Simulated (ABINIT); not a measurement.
# ZrSe2 (P-3m1): zone-centre phonons

Aim: the zone-centre modes of ZrSe2 (P-3m1).

Method: DFT LDA, scalar-relativistic, plane waves, JTH PAW pseudopotentials, in ABINIT 10.8.3.

The database entry behind the starting cell differs from later determinations by our own check (c about 0.8 % long), so it need not match the best structure at ambient conditions.

## Step 1: Set-up

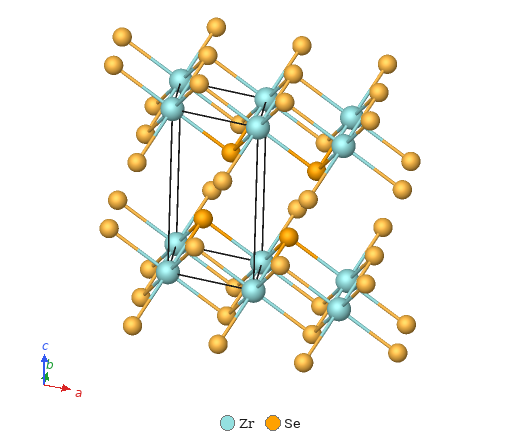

The cell as given, slightly off an axis (zirconium light teal, selenium orange). 2×1×1 cells are drawn. Some periodic images of atoms are drawn too.

## Step 2: A probe with smearing

A first run with smearing and empty bands tells whether the crystal has a gap, which decides between fixed occupations and smearing later on.

probe.abi

```
# ground state
tolvrs 1.0d-08
prtden 1
prtwf 1

# basis, mesh and filling
ecut 18.0
pawecutdg 36.0
ngkpt 6 6 4
nshiftk 1
shiftk 0.0 0.0 0.0
istwfk *1
occopt 7
tsmear 0.005
nband 19
nstep 100
diemac 9.0
prtebands 0
prtgsr 0

# cell and atoms
acell 7.177179821 7.177179821 11.70118416
rprim 
    1.0 0.0 0.0
    -0.5 0.8660254038 0.0
    0.0 0.0 1.0
ntypat 2
znucl 40 34
natom 3
typat 1 2 2
xred 
    0.0 0.0 0.0
    1/3 2/3 0.25
    2/3 1/3 0.75
pp_dirpath "./pseudo"
pseudos "Zr.xml, Se.xml"
```

Launch:

```
> OMP_NUM_THREADS=1 mpirun -n 4 abinit probe.abi > probe.log
```

Numbers of over 12 decimals in the logs are rounded to 6 here.

probe.abo, the main output file:

```text
[banners, grids, parts of the stress and lines that vanish by symmetry left out]
- input  file    -> probe.abi
- output file    -> probe.abo
- root for input  files -> probei
[...]
Symmetries : space group P-3 m 1 (#164); Bravais hP (primitive hexag.)
[...]
mpw =        1926          nfft =       43200          nkpt =          24
[...]
== DATASET  1 ==================================================================
[...]
cutoff_energies: {ecut:  18.0, pawecutdg:  36.0, }
[...]
ETOT  1  -67.090931795596    -6.709E+01 3.655E-01 9.533E+00
 ETOT  2  -67.184731680696    -9.380E-02 8.184E-03 3.232E+00
 ETOT  3  -67.174352601637     1.038E-02 2.308E-03 3.947E-01
 ETOT  4  -67.175019478322    -6.669E-04 2.230E-03 1.074E-01
 ETOT  5  -67.174149820000     8.697E-04 3.792E-04 1.992E-03
[...]
ETOT 11  -67.174164730632    -9.769E-10 1.352E-05 2.096E-08
 ETOT 12  -67.174164730618     1.454E-11 1.238E-05 3.436E-09
 At SCF step   12       nres2   =  3.44E-09 < tolvrs=  1.00E-08 =>converged.
[...]
sigma(1 1)=  1.25690950E-04  sigma(3 2)=  0.00000000E+00
  sigma(2 2)=  1.25690950E-04  sigma(3 1)=  0.00000000E+00
  sigma(3 3)=  6.87698996E-05  sigma(2 1)=  0.00000000E+00
[...]
convergence: {deltae:  1.454E-11, res2:  3.436E-09, residm:  1.238E-05, diffor: null, }
etotal    :  -6.71741647E+01
[...]
sigma(1 1)=  1.25690950E-04  sigma(3 2)=  0.00000000E+00
  sigma(2 2)=  1.25690950E-04  sigma(3 1)=  0.00000000E+00
  sigma(3 3)=  6.87698996E-05  sigma(2 1)=  0.00000000E+00
[...]
- sigma(1 1)=  3.69795543E+00  sigma(3 2)=  0.00000000E+00
- sigma(2 2)=  3.69795542E+00  sigma(3 1)=  0.00000000E+00
- sigma(3 3)=  2.02328030E+00  sigma(2 1)=  0.00000000E+00
[...]
fcart      1.0004468943E-28  1.7328248512E-28 -0.0000000000E+00
           strten      1.2569095035E-04  1.2569095010E-04  6.8769899594E-05
================================================================================

[key lines of the parts left out:]
pressure_GPa:  -3.1397E+00
Total energy DC (eV): -2.29906974772767E+05
```

Run time: 17 s. Hardware: 4 MPI ranks of Arm Neoverse N1, shared host; 68 s of CPU time.

Numbers from this step:

| Quantity | Value |
| --- | --- |
| volume per atom | 25.78 Å³ |
| pressure | -3.140 GPa |
| gap on the k-mesh | 0.2884 eV |

A gap of 0.29 eV on this mesh is too small to trust, so smearing is kept; the printed pressure holds the stress of the finite basis too.

## Step 3: Relaxing the cell and atoms

The harmonic expansion needs vanishing forces, and a free crystal bears no stress, so cell and atoms are brought to rest. Stress is more sensitive to the basis than forces are: the last 3 Ha under the cutoff are smoothed with ecutsm, and the cutoff is raised above that of the later runs.

relax.abi

```
# relaxation
ionmov 2
optcell 2
dilatmx 1.08
ntime 40
tolmxf 1.0d-05
tolvrs 1.0d-14
prtwf 0
prtden 0
chksymtnons 0

# basis, mesh and filling
ecut 24.0
ecutsm 3.0
pawecutdg 48.0
ngkpt 9 9 4
nshiftk 1
shiftk 0.0 0.0 0.0
istwfk *1
occopt 7
tsmear 0.001
nband 19
nstep 100
diemac 9.0
prtebands 0
prtgsr 0

# cell and atoms
acell 7.177179821 7.177179821 11.70118416
rprim 
    1.0 0.0 0.0
    -0.5 0.8660254038 0.0
    0.0 0.0 1.0
ntypat 2
znucl 40 34
natom 3
typat 1 2 2
xred 
    0.0 0.0 0.0
    1/3 2/3 0.25
    2/3 1/3 0.75
pp_dirpath "./pseudo"
pseudos "Zr.xml, Se.xml"
```

Launch:

```
> OMP_NUM_THREADS=1 mpirun -n 4 abinit relax.abi > relax.log
```

relax.abo, the main output file:

```text
[banners, grids, parts of the stress and lines that vanish by symmetry left out]
- input  file    -> relax.abi
- output file    -> relax.abo
- root for input  files -> relaxi
[...]
Symmetries : space group P-3 m 1 (#164); Bravais hP (primitive hexag.)
[...]
mpw =        3717          nfft =       77760          nkpt =          43
[...]
== DATASET  1 ==================================================================
[...]
cutoff_energies: {ecut:  24.0, pawecutdg:  48.0, }
[...]
ETOT  1  -67.152132577774    -6.715E+01 2.938E-01 1.643E+01
 ETOT  2  -67.184068745060    -3.194E-02 8.239E-03 4.219E+00
 ETOT  3  -67.175356445381     8.712E-03 1.293E-03 3.987E-01
 ETOT  4  -67.175348375445     8.070E-06 1.185E-03 5.389E-02
 ETOT  5  -67.175108879224     2.395E-04 3.063E-04 1.651E-03
[...]
At SCF step   17       nres2   =  3.72E-16 < tolvrs=  1.00E-14 =>converged.
[...]
sigma(1 1)=  1.31321589E-04  sigma(3 2)=  0.00000000E+00
  sigma(2 2)=  1.31321589E-04  sigma(3 1)=  0.00000000E+00
  sigma(3 3)=  6.49960770E-05  sigma(2 1)=  0.00000000E+00
[...]
convergence: {deltae:  1.123E-12, res2:  3.719E-16, residm:  2.479E-07, diffor: null, }
etotal    :  -6.71751067E+01
[...]
ETOT  1  -67.180182112432    -6.718E+01 1.136E-01 9.278E-01
[...]
At SCF step   15       nres2   =  2.03E-15 < tolvrs=  1.00E-14 =>converged.
[...]
sigma(1 1)=  1.02942950E-04  sigma(3 2)=  0.00000000E+00
  sigma(2 2)=  1.02942950E-04  sigma(3 1)=  0.00000000E+00
  sigma(3 3)=  4.16648509E-05  sigma(2 1)=  0.00000000E+00
[...]
convergence: {deltae: -1.236E-12, res2:  2.031E-15, residm:  1.114E-08, diffor: null, }
etotal    :  -6.71756438E+01
[...]
ETOT  1  -67.226205203240    -6.723E+01 6.391E+01 1.340E+01
[...]
At SCF step   16       nres2   =  8.24E-15 < tolvrs=  1.00E-14 =>converged.
[...]
sigma(1 1)=  6.79409945E-06  sigma(3 2)=  0.00000000E+00
  sigma(2 2)=  6.79409918E-06  sigma(3 1)=  0.00000000E+00
  sigma(3 3)= -3.12728677E-05  sigma(2 1)=  0.00000000E+00
[...]
convergence: {deltae:  5.684E-14, res2:  8.245E-15, residm:  2.958E-08, diffor: null, }
etotal    :  -6.71764240E+01
[...]
ETOT  1  -67.176675131304    -6.718E+01 2.614E+00 3.778E-02
[...]
At SCF step   13       nres2   =  9.78E-15 < tolvrs=  1.00E-14 =>converged.
[...]
sigma(1 1)=  4.00192768E-06  sigma(3 2)=  0.00000000E+00
  sigma(2 2)=  4.00192741E-06  sigma(3 1)=  0.00000000E+00
  sigma(3 3)= -2.72244625E-05  sigma(2 1)=  0.00000000E+00
[...]
convergence: {deltae:  5.684E-13, res2:  9.779E-15, residm:  2.164E-07, diffor: null, }
etotal    :  -6.71765202E+01
[...]
ETOT  1  -67.187580354849    -6.719E+01 2.590E+01 3.441E+00
[...]
sigma(1 1)= -6.96703774E-06  sigma(3 2)=  0.00000000E+00
  sigma(2 2)= -6.96703802E-06  sigma(3 1)=  0.00000000E+00
[...]
convergence: {deltae:  6.537E-13, res2:  1.844E-15, residm:  3.383E-08, diffor: null, }
etotal    :  -6.71770029E+01
[...]
ETOT  1  -67.177036902656    -6.718E+01 1.530E+01 4.860E-03
[...]
convergence: {deltae:  1.464E-12, res2:  2.622E-15, residm:  3.704E-08, diffor: null, }
etotal    :  -6.71770212E+01
[...]
ETOT  1  -67.230407429212    -6.723E+01 1.746E+03 2.366E+01
[...]
convergence: {deltae:  3.126E-13, res2:  5.565E-15, residm:  1.908E-09, diffor: null, }
etotal    :  -6.71773608E+01
[...]
ETOT  1  -67.187742727570    -6.719E+01 1.719E-04 2.953E+00
[...]
convergence: {deltae:  1.606E-12, res2:  3.603E-15, residm:  1.262E-08, diffor: null, }
etotal    :  -6.71774731E+01
[...]
ETOT  1  -67.177871528776    -6.718E+01 4.081E+00 1.444E-01
[...]
At SCF step   14       nres2   =  2.38E-15 < tolvrs=  1.00E-14 =>converged.
[...]
sigma(2 2)= -4.62135960E-07  sigma(3 1)=  0.00000000E+00
  sigma(3 3)=  6.33308966E-07  sigma(2 1)=  0.00000000E+00
[...]
convergence: {deltae:  3.979E-13, res2:  2.377E-15, residm:  2.005E-08, diffor: null, }
etotal    :  -6.71774846E+01
[...]
ETOT  1  -67.177485985717    -6.718E+01 3.701E-02 5.395E-04
[...]
ETOT 11  -67.177484727761    -1.563E-13 2.418E-08 1.539E-14
 ETOT 12  -67.177484727760     8.953E-13 5.570E-09 3.241E-15
 At SCF step   12       nres2   =  3.24E-15 < tolvrs=  1.00E-14 =>converged.
[...]
sigma(1 1)= -5.81586459E-08  sigma(3 2)=  0.00000000E+00
  sigma(2 2)= -5.81589405E-08  sigma(3 1)=  0.00000000E+00
  sigma(3 3)=  1.15862457E-08  sigma(2 1)=  0.00000000E+00
[...]
convergence: {deltae:  8.953E-13, res2:  3.241E-15, residm:  5.570E-09, diffor: null, }
etotal    :  -6.71774847E+01
[...]
At Broyd/MD step  10, gradients are converged :
[...]
sigma(1 1)= -5.81586459E-08  sigma(3 2)=  0.00000000E+00
  sigma(2 2)= -5.81589405E-08  sigma(3 1)=  0.00000000E+00
  sigma(3 3)=  1.15862457E-08  sigma(2 1)=  0.00000000E+00
[...]
- sigma(1 1)= -1.71108644E-03  sigma(3 2)=  0.00000000E+00
- sigma(2 2)= -1.71109510E-03  sigma(3 1)=  0.00000000E+00
- sigma(3 3)=  3.40879118E-04  sigma(2 1)=  0.00000000E+00
[...]
fcart     -2.0566286509E-28 -1.1873951052E-28 -0.0000000000E+00
           strten     -5.8158645908E-08 -5.8158940497E-08  1.1586245735E-08
================================================================================

[key lines of the parts left out:]
pressure_GPa:   1.0271E-03
Total energy DC (eV): -2.29907065114492E+05
```

The job ended after 9.1 min (4 MPI ranks).

The steps of the relaxation:

```csv
step,energy less that of the first step (eV),largest force (eV/Å),volume (Å³)
1,0.0000,0.0827,77.35
2,-0.0146,0.0228,76.59
3,-0.0358,0.3418,74.20
4,-0.0385,0.3225,74.05
5,-0.0516,0.0548,72.84
6,-0.0521,0.0559,72.77
7,-0.0613,0.0015,69.00
8,-0.0644,0.0077,70.67
9,-0.0647,0.0005,70.34
10,-0.0647,0.0001,70.33
```

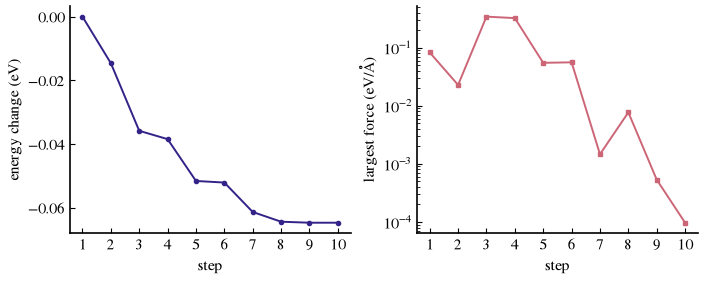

Energy and largest force along the relaxation.

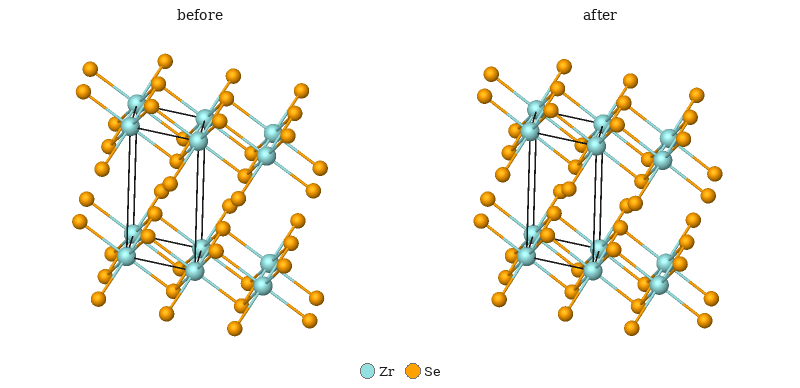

Before and after, at one scale.

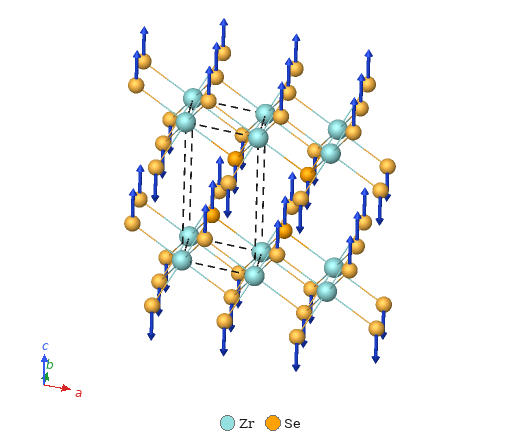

Displacements in the relaxation, exaggerated, measured against the changing cell; the longest in the cell stands for 0.10 Å. 2×1×1 cells are drawn. Some periodic images of atoms are drawn too.

```
conventional cell, symmetrised  before  after  change
                         a (Å)   3.798  3.695  -2.7 %
                         b (Å)   3.798  3.695  -2.7 %
                         c (Å)   6.192  5.948  -3.9 %
              volume (Å³/atom)   25.78  23.44  -9.1 %
```

The atoms that moved most (Å, as changes of fractional coordinates times the final cell):

```
atom     dx     dy      dz  length
 Se2  0.000  0.000   0.095   0.095
 Se3  0.000  0.000  -0.095   0.095
```

Final coordinates:

```
Zr Se
1.0
     3.69507    0.00000    0.00000
    -1.84754    3.20003    0.00000
     0.00000    0.00000    5.94760
Zr Se
1 2
Direct
  0.00000 0.00000 0.00000
  0.33333 0.66667 0.26604
  0.66667 0.33333 0.73396
```

Read from the output:

- volume per atom: 23.44 Å³
- pressure: 0.001027 GPa
- gap on the k-mesh: 0 eV

The volume changes by -9.1 % in this run and stands -9.1 % from the first cell.

## Step 4: Self-consistent run for the response

The response is built on these wavefunctions, so the potential is converged far more tightly than an energy would need. Smearing stays on, as the first look found no gap above 0.3 eV.

gs.abi

```
# ground state
tolvrs 1.0d-16
prtden 1
prtwf 1

# basis, mesh and filling
ecut 18.0
pawecutdg 36.0
ngkpt 9 9 4
nshiftk 1
shiftk 0.0 0.0 0.0
istwfk *1
occopt 7
tsmear 0.001
nband 19
nstep 100
diemac 9.0
prtebands 0
prtgsr 0

# cell and atoms
acell 6.98267746 6.98267746 11.23932791
rprim 
    1.0 0.0 0.0
    -0.5 0.8660254038 0.0
    0.0 0.0 1.0
ntypat 2
znucl 40 34
natom 3
typat 1 2 2
xred 
    0.0 0.0 0.0
    1/3 2/3 0.2660415872
    2/3 1/3 0.7339584128
pp_dirpath "./pseudo"
pseudos "Zr.xml, Se.xml"
```

Launch:

```
> OMP_NUM_THREADS=1 mpirun -n 4 abinit gs.abi > gs.log
```

gs.abo, the main output file:

```text
[banners, grids, parts of the stress and lines that vanish by symmetry left out]
- input  file    -> gs.abi
- output file    -> gs.abo
- root for input  files -> gsi
[...]
Symmetries : space group P-3 m 1 (#164); Bravais hP (primitive hexag.)
[...]
mpw =        1762          nfft =       40500          nkpt =          43
[...]
== DATASET  1 ==================================================================
[...]
cutoff_energies: {ecut:  18.0, pawecutdg:  36.0, }
[...]
ETOT  1  -67.089359655745    -6.709E+01 7.036E-01 8.991E+00
 ETOT  2  -67.186144491010    -9.678E-02 1.291E-02 2.706E+00
 ETOT  3  -67.177474425416     8.670E-03 1.804E-03 3.147E-01
 ETOT  4  -67.177943441806    -4.690E-04 8.416E-04 1.100E-01
 ETOT  5  -67.177169605551     7.738E-04 3.355E-04 1.177E-03
[...]
ETOT 18  -67.177185541051    -1.847E-13 1.282E-07 2.446E-16
 ETOT 19  -67.177185541051    -8.527E-13 2.139E-07 3.549E-17
 At SCF step   19       nres2   =  3.55E-17 < tolvrs=  1.00E-16 =>converged.
[...]
sigma(1 1)=  5.06208923E-07  sigma(3 2)=  0.00000000E+00
  sigma(2 2)=  5.06208629E-07  sigma(3 1)=  0.00000000E+00
  sigma(3 3)=  5.13567926E-07  sigma(2 1)=  0.00000000E+00
[...]
convergence: {deltae: -8.527E-13, res2:  3.549E-17, residm:  2.139E-07, diffor: null, }
etotal    :  -6.71771855E+01
[...]
sigma(1 1)=  5.06208923E-07  sigma(3 2)=  0.00000000E+00
  sigma(2 2)=  5.06208629E-07  sigma(3 1)=  0.00000000E+00
  sigma(3 3)=  5.13567926E-07  sigma(2 1)=  0.00000000E+00
[...]
- sigma(1 1)=  1.48931807E-02  sigma(3 2)=  0.00000000E+00
- sigma(2 2)=  1.48931720E-02  sigma(3 1)=  0.00000000E+00
- sigma(3 3)=  1.51096900E-02  sigma(2 1)=  0.00000000E+00
[...]
fcart      5.1415716270E-29 -3.2653365391E-28 -0.0000000000E+00
           strten      5.0620892341E-07  5.0620862879E-07  5.1356792564E-07
================================================================================

[key lines of the parts left out:]
pressure_GPa:  -1.4965E-02
Total energy DC (eV): -2.29907056973206E+05
```

It took 38 s on 4 MPI ranks; 2.5 min of CPU time.

Numbers from this step:

```
pressure : -0.01497 GPa
```

The cell stands at -0.015 GPa, close enough for phonons.

(Continued in part 2 of 3.)

[Host names and launcher messages were left out of these logs when they were recorded.]

[Logs are printed without paths, hosts, clocks, repeated set-up lines and the standing remarks that a program may print on its own settings, such as how far it seeks lower states.]

[Hosts, paths, dates, database ids (printed as entryN), source tags and the programs' standing remarks are cut or masked in the printed files.]
